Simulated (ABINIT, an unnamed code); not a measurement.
Li3OCl (Pm-3m), treated twice.

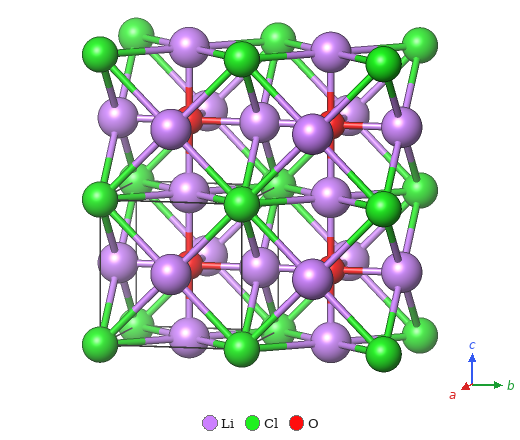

The structure (lithium purple, chlorine green, oxygen red). 1×2×2 cells are drawn. Some periodic images of atoms are drawn too.

```
Li Cl O
1.0
     3.90834    0.00000    0.00000
     0.00000    3.90834    0.00000
     0.00000    0.00000    3.90834
Li Cl O
3 1 1
Direct
  0.00000 0.50000 0.50000
  0.50000 0.00000 0.50000
  0.50000 0.50000 0.00000
  0.00000 0.00000 0.00000
  0.50000 0.50000 0.50000
```

The cell and positions are those that the Materials Project relaxed with its own functionals (PBE, PBE+U or r2SCAN), kept fixed.

The first (ABINIT, G0W0 on PBEsol, norm-conserving files, 4×4×4 mesh, 66 bands, screening to 114.3 eV, Godby-Needs plasmon pole) moved the gap on the mesh from 4.61 eV to 6.71 eV.

Question: What gap does the second give (unnamed code, G0W0 on PBEsol, PAW, 4×4×4 mesh, 66 bands, screening to 114.29 eV, contour deformation)?

6.62 eV, that is −0.09 eV from the first. These two treatments agree here; that need not hold for other pole counts or grids.

In the G0W0 run levels were corrected at 2 k points alone, so a gap called «on the mesh» is the least over those, and an edge elsewhere would be missed.

The 4×4×4 mesh is coarse for this cell (its supercell is 16 Å along the shortest edge). The RPA ε∞ on it, from the PBEsol start, is 3.02; such meshes misread the long-range screening, most where the gap is narrow.

Measured cost of this study's runs, whether or not they are used above (PBEsol, Li3ClO, 5 atoms), on shared hosts:

| program | run | k-mesh | cutoff | bands | empty bands | screening cutoff | frequencies | hardware | wall time |
| --- | --- | --- | --- | --- | --- | --- | --- | --- | --- |
| unnamed code | G0W0 | 4×4×4 | 420 eV | – | 55 | 114.3 eV | contour deformation | 4 threads of Intel Xeon Platinum 8259CL at 2.50GHz (Skylake/Cascade Lake) | 3.3 s |

Each time is that of one step. Some steps read the files of earlier runs, which need not all be listed here.

[Paths, hosts, dates, memory and timing lines, banners, echoed tables and standing remarks are left out of the program output.]

[Logs are printed without paths, hosts, clocks, repeated set-up lines and the standing remarks that a program may print on its own settings, such as how far it seeks lower states.]

[Runs of the session that timed out or met a known fault of the program may be left out.]

[Hosts, paths, dates, database ids (printed as entryN), source tags and the programs' standing remarks are cut or masked in the printed files.]

[G0W0 gaps are taken among the corrected bands and points alone; a level outside them can change the order at an edge.]

[Where the unnamed code stands beside ABINIT at settings called matched, ABINIT's density can come from a denser mesh and the files from another edition; pairs whose starting gaps differed by over 0.03 eV were left out, so agreement reads better than it is.]
